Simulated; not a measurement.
## Geometry relaxation of HfW16Cl4 (part 1 of 4)

- system: HfW16Cl4 (slab, 21 atoms in the cell)
- method: DFT PBE+D3(BJ), scalar-relativistic, plane waves, PAW, no spin polarisation

The structure derives from an entry of the Crystallography Open Database. The input holds or restrains some coordinates. Forces given for the steps count only the free coordinates. It belongs to a series of runs on one base structure; here: 1 HfCl4 a cell, donor, over a top W site.

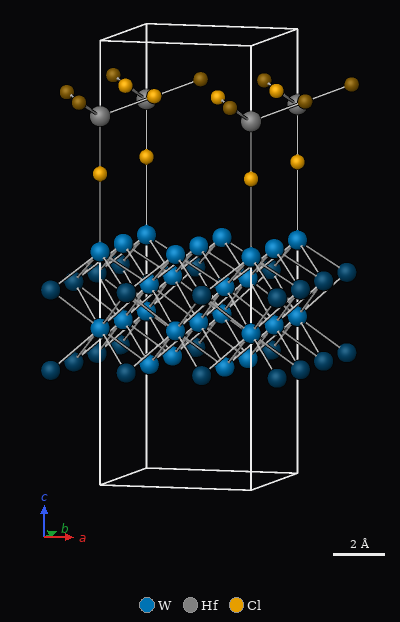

The structure as given in the input (ball-and-stick view of the cell of the calculation, with the vacuum cut short, seen slightly off an axis; neighbours outside the cell are drawn fainter). An atom can appear more than once, as a periodic image.

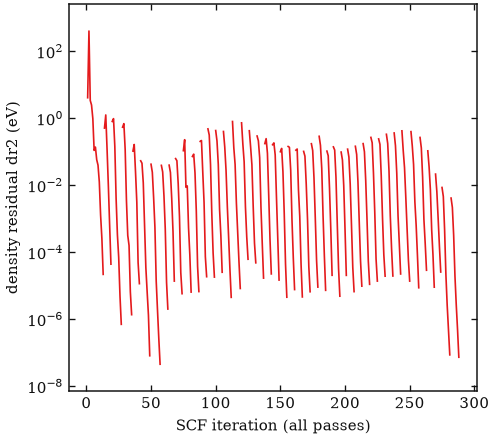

Convergence of the self-consistent field: density residual dr2 against the SCF iteration. The dotted lines part the SCF passes of the relaxation: geometry steps, rejected trials and re-solves on a re-selected basis. The 45 passes take 5 to 13 iterations each, 288 in all.

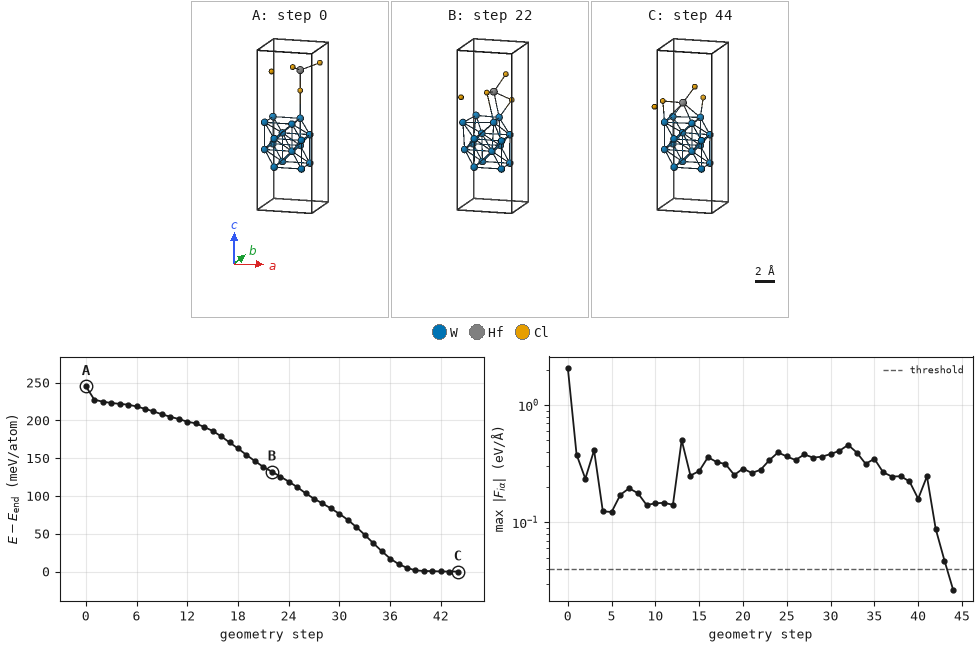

Frames of the restrained relaxation (ball-and-stick view of the cell of the calculation, with the vacuum cut short (origin shifted), seen slightly off an axis) above the curves, on which the letters mark them (the first geometry is step 0 here and step 1 in the log).

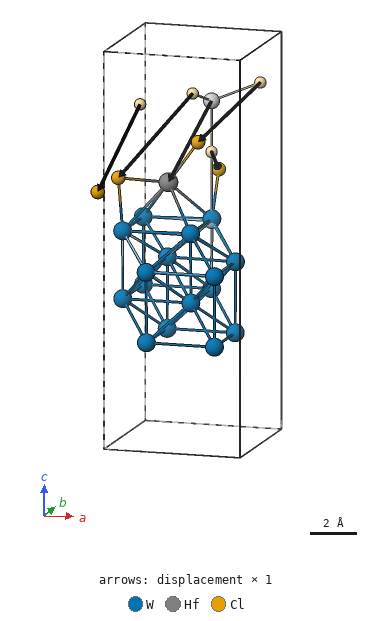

Start (faint) and end (solid) with the displacements as black arrows, at true length (ball-and-stick view of the cell of the calculation, with the vacuum cut short (origin shifted), seen slightly off an axis). Cl19 moves most: 5.05 Å. By element the largest moves are Cl 5.05 Å, Hf 4.10 Å, W 0.10 Å. The cell doesn't change. Among the contacts that change: W16–Cl19 6.965 → 2.419 Å, W15–Cl21 6.510 → 2.415 Å, W16–Hf17 7.055 → 3.018 Å, W14–Hf17 6.308 → 2.927 Å. New bonds form: W13–Hf17 (5.46 → 2.94 Å), W14–Cl20 (4.45 → 2.47 Å), W14–Hf17 (6.31 → 2.93 Å), W15–Cl21 (6.51 → 2.41 Å). Among the angles that change: Cl19–Hf17–Cl21 109.5° → 80.7°, Cl18–Hf17–Cl19 109.5° → 107.4°. The energy falls by 245 meV per atom in 44 geometry steps. Largest force component: 2.1 eV/Å at the start, 0.026 eV/Å at the end. (Atoms are counted from 1 in the order of the input.)

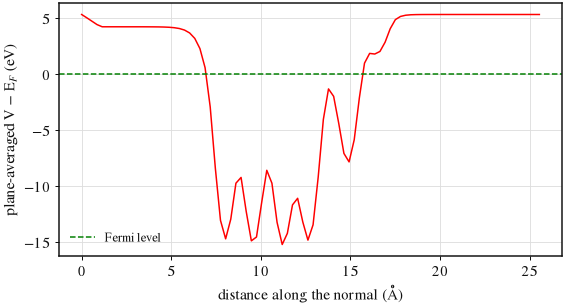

Plane average of the electrostatic potential energy of an electron across the cell, from the Fermi level. The vacuum level lies 5.36 eV above the Fermi level on the upper side and 4.26 eV on the lower.

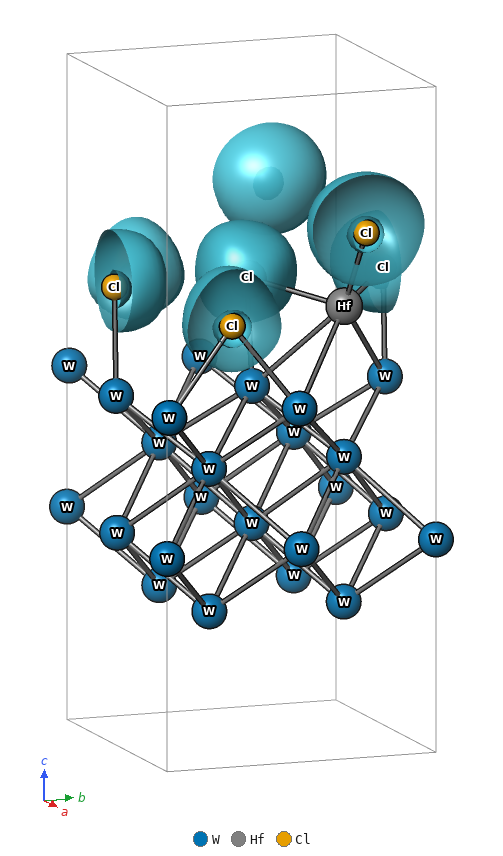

Isosurface of the ELF at 0.7 (cyan), seen slightly off an axis. Core shells and regions of very low density are left out. Sticks mark near contacts. Profiles from the grid: Hf–Cl (2.35 Å): the ELF is about 0.35 at the midpoint (a polar contact without a shared pair, in a metal). W–Cl (2.41 Å): the ELF is about 0.30 at the midpoint; a polar contact without a shared pair, in a metal. The fields are those of the smooth PAW valence density.

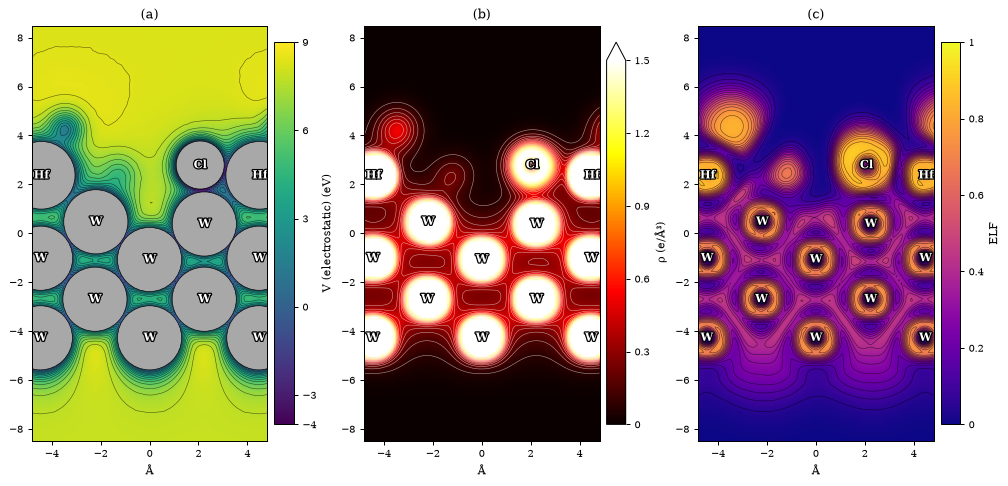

(a) electrostatic potential energy of an electron; (b) valence charge density (pseudo); (c) ELF on the (11̄0) plane of the calculation cell, a cut from vacuum to vacuum. Grey discs, where drawn, cover atomic cores. The section cuts through W, Hf and Cl sites. W–Cl (2.42 Å): the density is about 0.53 e/Å³ at the midpoint; the ELF is about 0.30 at the midpoint; no shared pair; the contact is polar. W–W (2.64 Å): ρ is about 0.51 e/Å³ halfway; the ELF is about 0.45 at the midpoint (no shared electron pair). Hf–W (2.94 Å): the density is about 0.32 e/Å³ at the midpoint; the ELF is about 0.45 at the midpoint; no shared electron pair. Hf–Cl (2.48 Å): ρ at the midpoint is about 0.47 e/Å³; the ELF is about 0.30 at the midpoint (no shared pair; the contact is polar). W–W (2.67 Å): ρ is about 0.47 e/Å³ halfway; the ELF is about 0.40 at the midpoint (no localised pair between them). The density dies away to nearly zero in the vacuum. The strong features right at W and Hf lie inside the PAW spheres (semicore, d or f shells) and say nothing about bonding.

The input and output of the run follow.

### The input
```yaml
crystal:
  lattice:
    - [6.3187499359, 0.0, 0.0]
    - [0.0, 6.3187499359, 0.0]
    - [0.0, 0.0, 25.832362452]
  atoms:
    - { symbol: W, position: [0.25, 0.75, 0.3096890583] }
    - { symbol: W, position: [0.25, 0.25, 0.3096890583] }
    - { symbol: W, position: [0.75, 0.75, 0.3096890583] }
    - { symbol: W, position: [0.75, 0.25, 0.3096890583] }
    - { symbol: W, position: [0.5, 0.5, 0.3708405494] }
    - { symbol: W, position: [0.5, 0.0, 0.3708405494] }
    - { symbol: W, position: [0.0, 0.5, 0.3708405494] }
    - { symbol: W, position: [0.0, 0.0, 0.3708405494] }
    - { symbol: W, position: [0.75, 0.25, 0.4349352199] }
    - { symbol: W, position: [0.75, 0.75, 0.4349352199] }
    - { symbol: W, position: [0.25, 0.25, 0.4349352199] }
    - { symbol: W, position: [0.25, 0.75, 0.4349352199] }
    - { symbol: W, position: [0.0, 0.0, 0.4898338363] }
    - { symbol: W, position: [0.0, 0.5, 0.4898338363] }
    - { symbol: W, position: [0.5, 0.0, 0.4898338363] }
    - { symbol: W, position: [0.5, 0.5, 0.4898338363] }
    - { symbol: Hf, position: [0.0, 0.0, 0.7011966185] }
    - { symbol: Cl, position: [0.3151224404, 0.1432599786, 0.7311319371] }
    - { symbol: Cl, position: [-0.033484401, -0.3445365027, 0.7311319371] }
    - { symbol: Cl, position: [0.0, 0.0, 0.6113867916] }
    - { symbol: Cl, position: [-0.2816380394, 0.2012765241, 0.7311319371] }
basis:
  ecutwfc: 420
kpoints:
  mp_grid: { grid: [3, 3, 1] }
hamiltonian:
  xc: pbe
  dispersion: d3bj
scf:
  occupations: { method: gaussian, width: 0.1 }
output:
  forces: true
  eigenvalues: true
  write_density: true
  write_potential: true
  elf: true
  volumetric_format: npy
relax:
  adjacent_minimum: "off"
  f_tol: 0.04
  max_steps: 100
  constraints: [{ sites: [0, 1, 2, 3, 4, 5, 6, 7] }]
efield:
  axis: 3
  dipole_correction: true
  ramp_width: 0.04
```

Launched with:
```bash
dft run input.yaml --threads 8 --pin off --max-ram 20480MiB --backend cpu --events-out ev --progress --plain --runs-dir out
```

### Log
```
Engine: dft, x86_64-unknown-linux-gnu
Pseudopotentials: kind: paw
Pseudopotential: W, paw, valence charge 14, recommended cutoff 420 eV (normal), W.paw
Pseudopotential: Hf, paw, valence charge 26, recommended cutoff 420 eV (normal), Hf.paw
Pseudopotential: Cl, paw, valence charge 7, recommended cutoff 420 eV (normal), Cl.paw
Functional definition: PBE
  parameter kappa = 0.804
  parameter beta = 0.06672455060314922
  exchange = pbe_x(kappa = kappa, mu = beta*pi^2/3)
  correlation = pbe_c(beta = beta)
Crystal: 21 atoms, lattice volume = 1031.398 Å³
Basis set: ecut = 420 eV, 20227 PW (Γ), exchange–correlation on 90×90×360 points (8 copies of the dense FFT grid, shifted against one another)
Bands: 167, of which v1, the nominal top of the filled ones, is band 139 counted from 1 (138 counted from 0)
Symmetry: 1 space group operations
Space group: P1 (ITA 1), of the structure as read, at distance tolerance 1.0e-4 Å
k-points: 5 of 9 (time reversal used)
Non-local potential: W, projectors of the file, l = 0: 3, l = 1: 2, l = 2: 2, l = 3: 1
Non-local potential: Hf, projectors of the file, l = 0: 3, l = 1: 2, l = 2: 2, l = 3: 3
Non-local potential: Cl, projectors of the file, l = 0: 2, l = 1: 2, l = 2: 2
PAW form: soft (Blöchl's): semilocal exchange-correlation on the pseudo side does not see the compensation charge
PAW one-centre angular grid: W, 590 points (default); XC on 64 Gauss nodes
PAW one-centre angular grid: Hf, 590 points (default); XC on 64 Gauss nodes
PAW one-centre angular grid: Cl, 110 points (default); XC on 64 Gauss nodes
Initial density: superposition of atomic densities (neutral atoms: chi_scale 0, normalization atom), corrected by the library's trained network
Initial wavefunctions: pseudopotential atomic-orbital guess
Functional: x = pbe(κ = 0.804, μ = 0.2195149727645171), c = pbe(β = 0.06672455060314922)
SCF iter   1: F=—  HF=-186191.861788 eV  |F-HF|=—  |Δ(HF+E_count)|=         —  Δρ=6.33e-3  dr2=4.08e0  ethr=1.77e-3  p=-0.059 e·Å  D=-1.03e-2 V/Å  ΔV_dip=0.27 eV  dr2_dipole=7.93e-1  V_vac-E_F(+/−)=4.82/4.56 eV  ⟨swp⟩=9.0  Hψ=3956  notcnv=0
efield: sawtooth ramp at fractional position 0.0004 (placed from the atoms, in the widest stretch of the axis that holds none; the zero of the levels goes with the place), width 0.0400; the density the first Hamiltonian is built on has a dipole p = -0.059 e·Å; the dipole correction subtracts the counter field D = -1.03e-2 V/Å, which shifts the + side's vacuum level by +0.27 eV against the − side's; the planar-averaged density in the ramp window peaks in size at 6.6e-5 e/Å³
preconditioner: auto → LDOS  [insulator: Δε(μ)=0.187 eV  Ē_g=6.355 eV  σ=0.100 eV  W_gap=0.61  n_scr=166 (ndim 8)  ℏωp=13.8 eV  f_vac=0.542  D(μ)=13.00/eV (n_scr^D=68)  ε∞_Penn≈5.7  β→1.0]
SCF iter   2: F=—  HF=-186195.599841 eV  |F-HF|=—  |Δ(HF+E_count)|=    3.74e0  Δρ=4.24e-2  dr2=4.01e2  ethr=1.47e-3  p=0.417 e·Å  D=7.32e-2 V/Å  ΔV_dip=-1.89 eV  dr2_dipole=2.40e2  V_vac-E_F(+/−)=2.26/4.15 eV  ⟨swp⟩=3.2  Hψ=1394  notcnv=0  defer=79  recentre
SCF iter   3: F=—  HF=-186191.802080 eV  |F-HF|=—  |Δ(HF+E_count)|=    3.80e0  Δρ=5.56e-3  dr2=3.39e0  ethr=1.47e-3  p=-0.058 e·Å  D=-1.02e-2 V/Å  ΔV_dip=0.26 eV  dr2_dipole=7.38e-1  V_vac-E_F(+/−)=4.78/4.52 eV  ⟨swp⟩=3.0  Hψ=1334  notcnv=0  defer=26
SCF iter   4: F=—  HF=-186191.742935 eV  |F-HF|=—  |Δ(HF+E_count)|=   5.91e-2  Δρ=4.84e-3  dr2=2.47e0  ethr=1.22e-3  p=-0.068 e·Å  D=-1.20e-2 V/Å  ΔV_dip=0.31 eV  dr2_dipole=5.77e-1  V_vac-E_F(+/−)=4.77/4.46 eV  ⟨swp⟩=1.2  Hψ=966  notcnv=0  defer=39
SCF iter   5: F=—  HF=-186191.614929 eV  |F-HF|=—  |Δ(HF+E_count)|=   1.28e-1  Δρ=3.03e-3  dr2=9.72e-1  ethr=8.89e-4  p=-0.075 e·Å  D=-1.32e-2 V/Å  ΔV_dip=0.34 eV  dr2_dipole=2.97e-1  V_vac-E_F(+/−)=4.62/4.28 eV  ⟨swp⟩=2.0  Hψ=754  notcnv=0  defer=42
SCF iter   6: F=—  HF=-186191.552424 eV  |F-HF|=—  |Δ(HF+E_count)|=   6.25e-2  Δρ=1.22e-3  dr2=1.09e-1  ethr=3.50e-4  p=-0.059 e·Å  D=-1.04e-2 V/Å  ΔV_dip=0.27 eV  dr2_dipole=3.90e-2  V_vac-E_F(+/−)=4.35/4.08 eV  ⟨swp⟩=2.6  Hψ=1094  notcnv=0  defer=86
SCF iter   7: F=—  HF=-186191.542537 eV  |F-HF|=—  |Δ(HF+E_count)|=   9.89e-3  Δρ=7.87e-4  dr2=1.37e-1  ethr=3.91e-5  p=-0.018 e·Å  D=-3.09e-3 V/Å  ΔV_dip=0.08 eV  dr2_dipole=6.32e-2  V_vac-E_F(+/−)=4.25/4.17 eV  ⟨swp⟩=2.0  Hψ=1044  notcnv=0  defer=86
SCF iter   8: F=—  HF=-186191.534240 eV  |F-HF|=—  |Δ(HF+E_count)|=   8.30e-3  Δρ=5.73e-4  dr2=5.74e-2  ethr=3.91e-5  p=-0.010 e·Å  D=-1.70e-3 V/Å  ΔV_dip=0.04 eV  dr2_dipole=3.45e-2  V_vac-E_F(+/−)=4.17/4.12 eV  ⟨swp⟩=2.0  Hψ=781  notcnv=0  defer=86
SCF iter   9: F=—  HF=-186191.528395 eV  |F-HF|=—  |Δ(HF+E_count)|=   5.84e-3  Δρ=5.07e-4  dr2=3.95e-2  ethr=2.06e-5  p=0.010 e·Å  D=1.68e-3 V/Å  ΔV_dip=-0.04 eV  dr2_dipole=2.41e-2  V_vac-E_F(+/−)=4.08/4.12 eV  ⟨swp⟩=1.6  Hψ=968  notcnv=0  defer=84
SCF iter  10: F=—  HF=-186191.518820 eV  |F-HF|=—  |Δ(HF+E_count)|=   9.58e-3  Δρ=3.30e-4  dr2=1.26e-2  ethr=1.42e-5  p=0.050 e·Å  D=8.85e-3 V/Å  ΔV_dip=-0.23 eV  dr2_dipole=7.18e-3  V_vac-E_F(+/−)=3.89/4.12 eV  ⟨swp⟩=2.0  Hψ=1060  notcnv=0  defer=84
SCF iter  11: F=—  HF=-186191.515860 eV  |F-HF|=—  |Δ(HF+E_count)|=   2.96e-3  Δρ=1.72e-4  dr2=1.28e-3  ethr=4.52e-6  p=0.097 e·Å  D=1.71e-2 V/Å  ΔV_dip=-0.44 eV  dr2_dipole=2.04e-4  V_vac-E_F(+/−)=3.68/4.12 eV  ⟨swp⟩=2.2  Hψ=1307  notcnv=0  defer=84
SCF iter  12: F=—  HF=-186191.515760 eV  |F-HF|=—  |Δ(HF+E_count)|=   9.97e-5  Δρ=7.86e-5  dr2=2.55e-4  ethr=4.61e-7  p=0.089 e·Å  D=1.57e-2 V/Å  ΔV_dip=-0.41 eV  dr2_dipole=1.17e-6  V_vac-E_F(+/−)=3.73/4.13 eV  ⟨swp⟩=2.6  Hψ=1121  notcnv=0  defer=84
SCF iter  13: F=-186191.515733 eV  HF=-186191.515740 eV  |F-HF|=7.61e-6  |Δ(HF+E_count)|=   1.98e-5  Δρ=3.10e-5  dr2=2.16e-5  ethr=1.44e-8  p=0.092 e·Å  D=1.62e-2 V/Å  ΔV_dip=-0.42 eV  dr2_dipole=7.38e-9  V_vac-E_F(+/−)=3.72/4.14 eV  ⟨swp⟩=37.4  Hψ=9793  notcnv=0
SCF 1 converged in 13 iterations: F = -186191.515733 eV  dr2 = 2.16e-5
  greatest PAW one-centre occupation: 1.000 electrons in one spin orbital (limit 2), on the W atom at site 7 (counted from 0), in its partial waves of l = 0
relax step   1: F+E_penalty+E_count = -186191.51573270 eV  Δ(F+E_penalty+E_count) = +0.000e0 eV  max|allowed force component| = 2.093e0 eV/Å  Δτ_max = 0.0000 Å  (13 SCF iters, dr2 threshold 4.00e-5 eV, accepted)
Initial density: handed on by an earlier stage of this run
Initial wavefunctions: those handed on with the density
iter 1 solved again at ethr=1.76e-4 eV; its pass at ethr=3.10e-3 eV (dr2=4.88e-1 eV) is discarded
SCF iter   1: F=—  HF=-186191.954927 eV  |F-HF|=—  |Δ(HF+E_count)|=         —  Δρ=5.62e-3  dr2=5.06e-1  ethr=1.76e-4  p=0.092 e·Å  D=1.62e-2 V/Å  ΔV_dip=-0.42 eV  dr2_dipole=8.90e-3  V_vac-E_F(+/−)=3.71/4.13 eV  ⟨swp⟩=1.4  Hψ=2995  notcnv=0  defer=42
efield: sawtooth ramp at fractional position 0.0004 (handed on by an earlier solve), width 0.0400; the density the first Hamiltonian is built on has a dipole p = 0.092 e·Å; the dipole correction subtracts the counter field D = 1.62e-2 V/Å, which shifts the + side's vacuum level by -0.42 eV against the − side's; the planar-averaged density in the ramp window peaks in size at 1.8e-6 e/Å³
preconditioner: auto → LDOS  [metal: Δε(μ)=0.066 eV  Ē_g=6.480 eV  σ=0.100 eV  W_gap=0.35  n_scr=166 (ndim 8)  ℏωp=13.8 eV  f_vac=0.543  D(μ)=10.16/eV (n_scr^D=38)  β→1.0]
SCF iter   2: F=—  HF=-186192.075769 eV  |F-HF|=—  |Δ(HF+E_count)|=   1.21e-1  Δρ=5.58e-3  dr2=1.25e0  ethr=1.76e-4  p=0.158 e·Å  D=2.77e-2 V/Å  ΔV_dip=-0.72 eV  dr2_dipole=1.34e-2  V_vac-E_F(+/−)=3.42/4.14 eV  ⟨swp⟩=3.2  Hψ=1745  notcnv=0  defer=42  recentre
SCF iter   3: F=—  HF=-186191.904815 eV  |F-HF|=—  |Δ(HF+E_count)|=   1.71e-1  Δρ=2.27e-3  dr2=1.19e-1  ethr=1.76e-4  p=0.074 e·Å  D=1.30e-2 V/Å  ΔV_dip=-0.34 eV  dr2_dipole=9.51e-5  V_vac-E_F(+/−)=3.79/4.13 eV  ⟨swp⟩=3.0  Hψ=1643  notcnv=0  defer=61
SCF iter   4: F=—  HF=-186191.892250 eV  |F-HF|=—  |Δ(HF+E_count)|=   1.26e-2  Δρ=5.94e-4  dr2=9.59e-3  ethr=4.28e-5  p=0.108 e·Å  D=1.89e-2 V/Å  ΔV_dip=-0.49 eV  dr2_dipole=1.58e-5  V_vac-E_F(+/−)=3.64/4.13 eV  ⟨swp⟩=2.0  Hψ=1121  notcnv=0  defer=61
SCF iter   5: F=—  HF=-186191.890114 eV  |F-HF|=—  |Δ(HF+E_count)|=   2.14e-3  Δρ=1.69e-4  dr2=6.30e-4  ethr=3.45e-6  p=0.096 e·Å  D=1.69e-2 V/Å  ΔV_dip=-0.44 eV  dr2_dipole=9.08e-5  V_vac-E_F(+/−)=3.70/4.13 eV  ⟨swp⟩=2.6  Hψ=1181  notcnv=0  defer=66
SCF iter   6: F=-186191.890100 eV  HF=-186191.890104 eV  |F-HF|=4.46e-6  |Δ(HF+E_count)|=   9.74e-6  Δρ=6.81e-5  dr2=4.36e-5  ethr=3.60e-8  p=0.099 e·Å  D=1.74e-2 V/Å  ΔV_dip=-0.45 eV  dr2_dipole=4.24e-6  V_vac-E_F(+/−)=3.68/4.13 eV  ⟨swp⟩=30.6  Hψ=10259  notcnv=0
SCF 2 converged in 6 iterations: F = -186191.890100 eV  dr2 = 4.36e-5
[... from here on the iterations of each SCF are left out, up to the last one ...]
relax step   2: F+E_penalty+E_count = -186191.89009998 eV  Δ(F+E_penalty+E_count) = -3.744e-1 eV  max|allowed force component| = 3.793e-1 eV/Å  Δτ_max = 0.1930 Å  (6 SCF iters, dr2 threshold 1.00e-4 eV, accepted)
[... from here on the SCF iterations and repeated set-up lines of each step are left out, up to the last step ...]
SCF 3 converged in 8 iterations: F = -186191.948123 eV  dr2 = 6.96e-7
relax step   3: F+E_penalty+E_count = -186191.94812335 eV  Δ(F+E_penalty+E_count) = -5.802e-2 eV  max|allowed force component| = 2.359e-1 eV/Å  Δτ_max = 0.1994 Å  (8 SCF iters, dr2 threshold 8.99e-6 eV, accepted)
SCF 4 converged in 8 iterations: F = -186191.981689 eV  dr2 = 1.35e-6
relax step   4: F+E_penalty+E_count = -186191.98168911 eV  Δ(F+E_penalty+E_count) = -3.357e-2 eV  max|allowed force component| = 4.125e-1 eV/Å  Δτ_max = 0.1942 Å  (8 SCF iters, dr2 threshold 3.48e-6 eV, accepted)
SCF 5 converged in 6 iterations: F = -186192.008587 eV  dr2 = 1.14e-5
```

The PBE+D3(BJ) relaxation behind this (21 atoms in its input) took 7.6 min of wall time on 8 threads of Intel Xeon 6975P-C (Granite Rapids), with a peak memory of 3.8 GiB. The host was shared with other jobs. The program was a development build.
